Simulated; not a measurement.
# How the field shapes the ²⁷Al line of AlN

AlN in the hexagonal space group P6₃/mmc. The field gradients at the nuclei come from a PBEsol calculation by the program. ²⁷Al has spin 5/2. Drawn is its central transition under fast spinning, to second order in the quadrupolar coupling, with 0.70 ppm of broadening; dotted lines mark the isotropic shift.

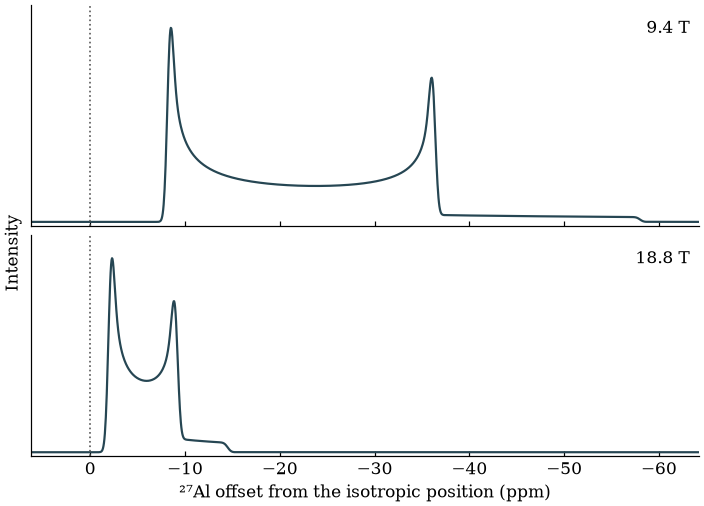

```
site                neighbours  atoms in the computed cell  C_Q (MHz)     η
  Al  five N at 1.91 to 2.09 Å                           2       6.49  0.00
```

One site gives one such line: its steps and horns come from crystallites in all orientations, not from several sites. The second-order effect pulls the line to the right of its isotropic position, the centre of gravity of Al by 23.2 ppm at 9.4 T and by 5.8 ppm at 18.8 T. In ppm it falls with the square of the field, so the width shrinks by the same factor, 4.0. This is not the usual form of AlN, which has the space group P6₃mc.

Cost of the run (SCF and fields at the nuclei, PBEsol, AlN, 4 atoms, k-mesh 8×8×6, cutoff 420 eV): 0.88 s of wall time on 2 threads of Arm Neoverse V2, shared host.
